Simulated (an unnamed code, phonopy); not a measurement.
# CaO (Lime): free energy at 0 K against volume, fitted and tested on a withheld row

System: CaO (Lime), 1 Ca and 1 O in the cell, space group Fm-3m. From the study “CaO (Lime, Fm-3m): thermal expansion from first principles”.

Method: DFT PBE+D3(BJ), scalar-relativistic, plane waves, PAW (unnamed code). Settings shared by all rows: 8×8×8 k-mesh, fixed occupations.

Computed values, one withheld:

```
volume (Å³/atom)  free energy at 0 K (meV/atom)
          13.684                           3.02
           13.89                              ?
          14.213                           6.71
          14.485                          13.37
          14.763                          23.04
```

**Question.** Fit the rows given and predict the free energy at 0 K at volume = 13.89 Å³/atom.

**Law.** Energy against volume follows the Birch–Murnaghan form, which is a polynomial in the Eulerian strain: second order (which fixes B′ at 4), a parabola in t = (V/14.213)^(−2/3) − 1. In symbols, E = c0 + c1 t + c2 t², with free energy at 0 K in meV/atom.

**Fit.** Least squares on 4 rows gives c0 = 6.7216, c1 = -401.968 and c2 = 10049.4.

```
volume (Å³/atom)          t  computed     fit  computed − fit
          13.684   0.025609      3.02   3.018           0.002
          14.213          0      6.71   6.722          -0.012
          14.485  -0.012558     13.37  13.354           0.016
          14.763  -0.024994     23.04  23.046          -0.006
```

The slope vanishes at t = 0.02, so the minimum lies at V = 14.213 × (1 + t)^(−3/2) = 13.8 Å³/atom. There B = V d²E/dV² = (4/9)(1 + t)² (d²E/dt²) / V = 108 GPa.

**Prediction.** At volume = 13.89 Å³/atom, t = 0.015443, so the law predicts 2.911 meV/atom. The computed value is 2.89 meV/atom, 0.021 below the prediction. The row lies between fitted rows, so this is an interpolation.

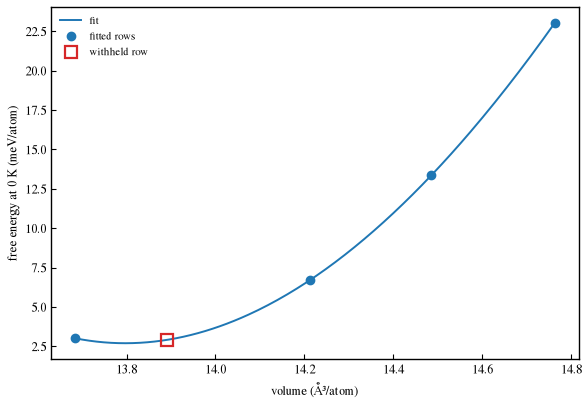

The rows, the fitted law and the withheld row.

Measured cost of this study's runs, whether or not they are used above (unnamed code, PBE+D3(BJ), CaO, 2 atoms, k-mesh 8×8×8), all on 4 threads of Intel Xeon Platinum 8488C (Sapphire Rapids), shared host:

| run | cutoff | q-mesh | wall time |
| --- | --- | --- | --- |
| cell relaxation | 420 eV | – | 1.5 s |
| DFPT phonons and thermal expansion | 487.2 eV | 4×4×4 | 3.6 min |

[Logs are printed without paths, hosts, clocks, repeated set-up lines and the standing remarks that a program may print on its own settings, such as how far it seeks lower states.]

[Hosts, paths, dates, database ids (printed as entryN), source tags and the programs' standing remarks are cut or masked in the printed files.]

[A step with changed settings may run another functional than the one named; its input shows which.]
